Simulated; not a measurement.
# LiAu (Pm-3m): from the cell to its phonons, part 2 of 2

Wanted: phonon frequencies of LiAu (Pm-3m) and what follows from them.

DFT PBEsol, scalar-relativistic, plane waves, PAW.

So far. Step 3 (Tight relaxation): The forces vanish by symmetry and the pressure is 0.004 GPa, within the tolerances set. The cell now holds 14.29 Å³/atom. Step 4 (Modes at Γ): Before it was imposed, the acoustic sum rule was missed by 1.6e-4 eV/Å². Small misses are needed for a sound result but don't prove that mesh and cutoff are converged. The lowest optical mode is real, 358 cm⁻¹. The relaxed cell has a = 3.058 Å (conventional setting).

### Step 5. The dispersion

Stability and thermal properties need the whole zone. Linear response on a 4×4×4 q mesh gives force constants as far as a supercell of that size would.

The input, input.yaml:

```yaml
crystal:
  lattice:
    - [3.0576134474, 0.0, 0.0]
    - [0.0, 3.0576134474, 0.0]
    - [0.0, 0.0, 3.0576134474]
  atoms:
    - { symbol: Li, position: [0.0, 0.0, 0.0] }
    - { symbol: Au, position: [0.5, 0.5, 0.5] }
kpoints:
  mp_grid: { grid: [12, 12, 12] }
hamiltonian:
  xc: pbesol
scf:
  occupations: { method: methfessel_paxton, width: 0.15 }
output:
  eigenvalues: true
phonons:
  method: dfpt
  qmesh: [4, 4, 4]
  temperatures: { t_max: 1000, t_step: 50 }
  qpath:
    path:
      - [[0.0, 0.0, 0.0], [0.0, 0.5, 0.0], [0.5, 0.5, 0.0], [0.0, 0.0, 0.0], [0.5, 0.5, 0.5], [0.0, 0.5, 0.0]]
      - [[0.5, 0.5, 0.5], [0.5, 0.5, 0.0]]
    npoints: 10
```

On the command line:

```bash
$ dft run input.yaml --threads 4 --pin off --max-ram 7168MiB --backend cpu --events-out ev --progress --plain --runs-dir out
```

Numbers of over 12 decimals in the logs are rounded to 6 here.

Output:

```text
[...]
Crystal: 2 atoms, lattice volume = 28.586 Å³
Basis set: ecut = 420 eV, 587 PW (Γ), exchange–correlation on 48×48×48 points (8 copies of the dense FFT grid, shifted against one another)
Bands: 15, of which v1, the nominal top of the filled ones, is band 11 counted from 1 (10 counted from 0)
Symmetry: 48 space group operations
k-points: 84 of 1728
[...]
SCF iter   1: F=—  HF=-13211.105893 eV  |F-HF|=—  |Δ(HF+E_count)|=         —  Δρ=5.03e-3  dr2=6.83e-3  ethr=1.77e-3  ⟨swp⟩=4.3  Hψ=5638  notcnv=0
[...]
SCF iter   7: F=-13211.103670 eV  HF=-13211.103670 eV  |F-HF|=3.64e-12  |Δ(HF+E_count)|=  2.18e-11  S|Δr|=    0.00e0  Δρ=1.93e-7  dr2=2.05e-12  ethr=1.00e-12  ⟨swp⟩=4.3  Hψ=5967  notcnv=0
SCF 1 converged in 7 iterations: F = -13211.103670 eV  dr2 = 2.05e-12
[...]
SCF iter   1: F=—  HF=-13211.103671 eV  |F-HF|=—  |Δ(HF+E_count)|=         —  Δρ=1.91e-7  dr2=2.42e-12  ethr=3.95e-9  ⟨swp⟩=4.2  Hψ=9819  notcnv=0
eigensolver tolerance schedule: the retry pair's looser diagonalisation over-reported the residual by 359475.69 of it (diagonalisation noise at 0.85 of the residual, at the tolerance the schedule requests for it); recorded, not acted on — ethr = c·dr2/N_el stays at c = 1.0e-1
[...]
SCF iter   2: F=-13211.103670 eV  HF=-13211.103670 eV  |F-HF|=5.46e-12  |Δ(HF+E_count)|=   2.68e-7  S|Δr|=    0.00e0  Δρ=1.07e-7  dr2=1.03e-12  ethr=1.00e-12  ⟨swp⟩=5.4  Hψ=4749  notcnv=0
SCF 2 converged in 2 iterations: F = -13211.103670 eV  dr2 = 1.03e-12
phonons: the bands overlap, so this run is a metal and interpolates without the dipole-dipole term. If the crystal is really an insulator or semiconductor, its LO-TO splitting is missing
NSCF: frozen V_eff on 84 k-points
[...]
DFPT response loops at q = (0, 0, 0) (fractional): preconditioner auto → Kerker (q_TF=auto, 2.612 Å⁻¹) (partly filled bands, converged f_vac=0.000); β = 1.00, the filter's whole step (`scf.mixing.beta` (0.50) is not read by the response loops under this deck's `scf.mixing.preconditioner`; to damp them name `kerker` or `kerker_dos`, under which they read `scf.mixing.beta`, and type it under 1.00, their step now; both keys bind the ground state too); Broyden in place of MSR1
[...]
SCF converged after 7 iterations
[...]
Free energy (F): -13211.103670 eV
[...]
Internal energy: -13211.104375 eV  (E = F + TS)
E sigma→0 (E₀):  -13211.103847 eV
Entropy (-TS):   0.000705 eV (0.352 meV/atom)
Fermi energy:    13.268812 eV
[...]
--- Band table (eV; the first three rows and the last of 84) ---
  k-point 0: bands = [... 7 lower, 7.7489, 10.2126, 10.2126, 10.2126, 20.4232, 20.4232, 20.4232, 27.0514]
  k-point 1: bands = [... 7 lower, 7.8230, 10.1374, 10.1374, 10.2188, 19.8176, 20.6302, 20.6302, 26.8748]
  k-point 2: bands = [... 7 lower, 8.0714, 9.9408, 9.9408, 10.2356, 18.4466, 21.2216, 21.2216, 26.4148]
  k-point 83: bands = [... 7 lower, 7.7477, 11.0850, 11.0850, 17.7494, 17.7494, 17.7494, 18.9350, 21.5102]
--- Phonons (Γ-DFPT): 2 representative perturbations + reference (Σ response iterations 7) ---
  ASR residual: 1.596e-4 → 0.000e0 eV/Å²; symmetrization residual: 1.663e-7 eV/Å²
  ASR residual per site (eV/Å²): 2.80e-7 1.60e-4
  Γ frequencies (cm⁻¹): 0.00 0.00 0.00 358.43 358.43 358.43
--- Phonons (arbitrary-q DFPT): 10 irreducible q on the 4×4×4 mesh ---
  q = [0.0000, 0.0000, 0.0000] (star 1, of the zone-centre solve; hermiticity 1.05e-7, symmetrization 1.23e-12): -0.00 0.00 0.00 358.43 358.43 358.43
  q = [0.0000, 0.0000, 0.2500] (star 6, 4 solved perturbations in 1848 linear systems a pass and spin channel, the states on 588 of 1728 k-point pairs; hermiticity 3.41e-7, symmetrization 1.84e-12): 51.15 51.15 61.70 359.04 359.04 390.42
[...]
q = [0.0000, 0.2500, -0.5000] (star 12, 6 solved perturbations on 588 of 1728 k-point pairs; hermiticity 2.06e-7, symmetrization 6.71e-14): 57.46 69.53 78.67 354.05 373.01 401.03
[...]
sum rule: each row above includes the acoustic sum rule's correction from the zone centre's row sums; it moved no ω² by more than (0.47 cm⁻¹)²
  mesh force constants: q→R imaginary residual 3.13e-18; ASR residual 1.596e-4 → 0.000e0 eV/Å²; symmetrization residual 4.885e-15 eV/Å²
  interpolated dispersion: 62 rows × 6 modes
  density of states and harmonic sums: on the 20×20×20 q-mesh, interpolated from the force constants of a 4×4×4 supercell (no non-analytic term)
  largest difference from the sums on the solved wave vectors: F 1.28e-2 eV, S 1.66e-5 and C_V 3.75e-6 eV/K
  zero-point energy: 0.082335 eV/cell   skipped modes (ω ≤ 0): 5, of them read as no rigid motion or as one in doubt: 2 (3.000e-3 modes/cell left out, lowest -3.13 cm⁻¹)   left out of the sums: 5.62e-4 of the cell's modes: C_V's classical limit lies that fraction below 3 k_B per atom; for a crystal, a wire or a layer, F and S can be off by more, and a phonons.interpolated_qmesh denser along its periods is the remedy for the sampling
```

Run time: 7.6 min. Hardware: 4 threads of Arm Neoverse N1, shared host; peak memory 1.2 GiB; 22 min of CPU time.

Numbers from this step:

```
sum-rule residual before enforcement                    : 1.60e-4 eV/Å²
lowest frequency on the path                            : -3.135 cm⁻¹
highest frequency on the path or at a solved wavevector : 435.4 cm⁻¹
lowest mode on the q mesh (acoustic modes at Γ apart)   : 25.57 cm⁻¹
```

Frequencies (cm⁻¹) solved at each irreducible wavevector; negative means imaginary. Frequencies by wavevector, by row:

```csv
q in reciprocal lattice units,star,mode 1,mode 2,mode 3,mode 4,mode 5,mode 6
0 0 0,1,0,0,0,358.4,358.4,358.4
0 0 0.25,6,51.1,51.1,61.7,359,359,390.4
0 0 -0.5,3,74.5,74.5,89.7,360.9,360.9,435.4
0 0.25 0.25,12,25.6,64.2,75.8,353.5,369.5,390.8
0 0.25 -0.5,12,57.5,69.5,78.7,354.1,373,401
0 -0.5 -0.5,3,50.1,50.1,84,328.2,383,383
0.25 0.25 0.25,8,56.8,56.8,75.7,376.8,378.6,378.6
0.25 0.25 -0.5,12,64.8,70.7,72.1,369.3,387.2,396.4
0.25 -0.5 -0.5,6,73,73,79.1,382.1,400.1,400.1
-0.5 -0.5 -0.5,1,84.4,84.4,84.4,414.2,414.2,414.2
```

Interpolated from a 4×4×4 q mesh. Phonon branches along the path, in cm⁻¹:

```csv
point,branch 1,branch 2,branch 3,branch 4,branch 5,branch 6
Γ,0,0,0,358,358,358
X,74,74,90,361,361,435
M,50,50,84,328,383,383
Γ,0,0,0,358,358,358
R,84,84,84,414,414,414
X,74,74,90,361,361,435
jump to R,84,84,84,414,414,414
M,50,50,84,328,383,383
```

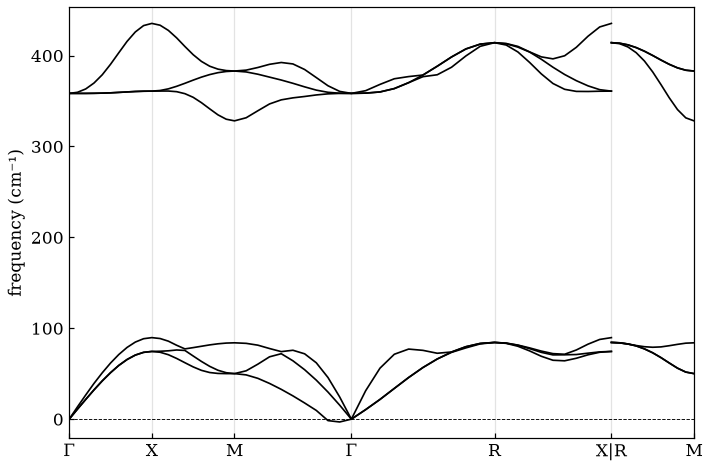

Phonon branches along the path.

The phonon density of states has structure finer than the step of the table below, so its rows give means over 25 cm⁻¹, whole bins alone (the curve runs from -2.5 to 438 cm⁻¹). Peaks (cm⁻¹: height): 77.5: 0.120, 357.5: 0.0784, 392.5: 0.0698.

Tetrahedra on a 20×20×20 mesh, mean over bins of 5 cm-1. Interpolated from a 4×4×4 q mesh. Phonon density of states against wavenumber; means over each step:

```csv
wavenumber (cm⁻¹),phonon density of states (1/cm⁻¹/cell)
25,0.00720
50,0.0347
75,0.0773
100,3.0e-4
125,0
150,0
175,0
200,0
225,0
250,0
275,0
300,0
325,6.2e-4
350,0.0296
375,0.0473
400,0.0390
425,0.00342
```

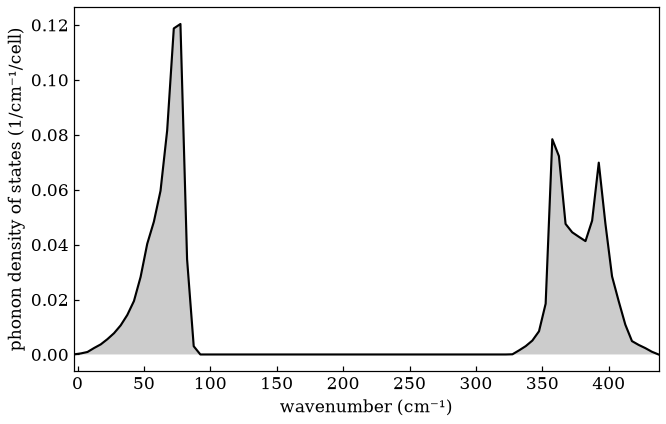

Phonon density of states against wavenumber.

The partial phonon density of states has structure finer than the step of the table below, so its rows give means over 25 cm⁻¹, whole bins alone (the curve runs from -13.2 to 458 cm⁻¹). Peaks (cm⁻¹: height): Au 75.6: 0.115; Li 360.0: 0.0765, 392.6: 0.0605.

Phonopy on the run's constants, 19x19x19 mesh, Gaussian sigma 3.4 cm-1. Interpolated from a 4×4×4 q mesh. Table of partial phonon density of states by wavenumber; means over each step; values in 1/cm⁻¹/cell:

```csv
wavenumber (cm⁻¹),Au,Li
0,6.1e-4,1.9e-5
25,0.00717,2.1e-4
50,0.0341,7.1e-4
75,0.0759,5.4e-4
100,8.3e-4,1.2e-6
125,0,0
150,0,0
175,0,0
200,0,0
225,0,0
250,0,0
275,0,0
300,0,0
325,0,7.6e-4
350,3.3e-4,0.0288
375,7.5e-4,0.0475
400,3.9e-4,0.0376
425,1.2e-5,0.00379
```

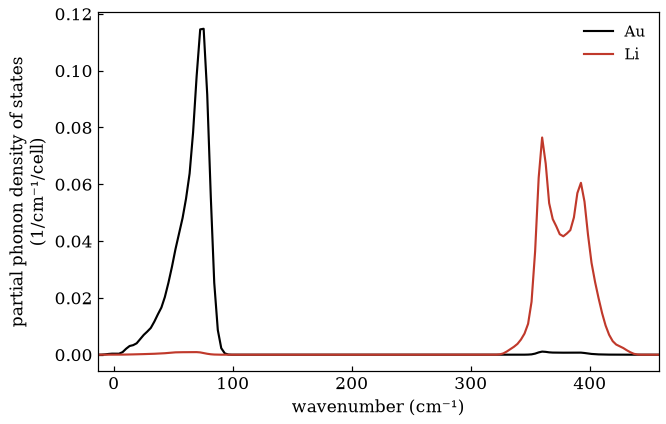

Partial phonon density of states, plotted against wavenumber.

Second derivatives of the energy by pair, one row for each kind of neighbour of each atom listed. Each entry sums the pair over the periodic images of the supercell that the q mesh stands for, and in a polar crystal it holds the long-range dipole part too. Force constants by pair, by row:

```csv
atom,neighbour,distance (Å),third of the trace (eV/Å²),along the pair's line (eV/Å²)
Li1,itself,0,3.616,–
Li1,Au,2.648,-0.3782,-1.271
Li1,Li,3.058,-0.0577,-0.2136
Li1,Li,4.324,0.013,-0.0031
Li1,Au,5.07,-0.0065,-0.0242
Li1,Li,5.296,-0.0425,-0.101
Li1,Li,6.115,0.006,-0.0066
Li1,Au,6.664,9.00e-4,0.0039
Li1,Li,6.837,0.0049,0.0061
Au2,itself,0,4.41,–
Au2,Li,2.648,-0.3782,-1.271
Au2,Au,3.058,-0.1812,-0.3769
Au2,Au,4.324,-0.0465,-0.1665
Au2,Li,5.07,-0.0065,-0.0242
Au2,Au,5.296,0.0032,0.0198
Au2,Au,6.115,0.1131,0.3338
Au2,Li,6.664,9.00e-4,0.0039
Au2,Au,6.837,0.0042,8.00e-4
```

Symmetry leaves 10 wavevectors to solve. The lowest mode among them, the acoustic zeros apart, lies at q = (0, 0.25, 0.25) and is real, 25.6 cm⁻¹.

### Step 6. Results

```json
{
  "space group after relaxation (within 0.01 Å)": "Pm-3m",
  "volume per atom": "14.3 Å³",
  "electronic character": "no gap on this mesh",
  "highest optical mode at the zone centre (no LO-TO term)": "358 cm⁻¹",
  "lowest optical zone-centre mode": "358 cm⁻¹",
  "lowest mode on the q mesh (acoustic modes at Γ apart)": "25.6 cm⁻¹",
  "highest frequency on the path or at a solved wavevector": "435 cm⁻¹",
  "imaginary modes on the 4×4×4 q mesh": "none"
}
```

What this shows: No mode is imaginary at the 10 irreducible wavevectors solved, but between them the interpolated path dips to 3.1i cm⁻¹, so stability is not settled. The optical modes at Γ form one degenerate level at 358 cm⁻¹. The highest mode in this list at Γ, 358.4 cm⁻¹, is mostly motion of Li (97 % of the kinetic energy). With no gap, or one that is small against the smearing, the frequencies hang on the k mesh and the smearing, most of all near Kohn anomalies. Spin-orbit coupling is left out, which can matter for the heavy elements here. A phonon run warned that its eigensolver left some bands unconverged in a pass. These are harmonic frequencies at zero temperature: anharmonic shifts, linewidths and thermal expansion are left out.

[Logs are printed without paths, hosts, clocks, repeated set-up lines and the standing remarks that a program may print on its own settings, such as how far it seeks lower states.]

[Hosts, paths, dates, database ids (printed as entryN), source tags and the programs' standing remarks are cut or masked in the printed files.]
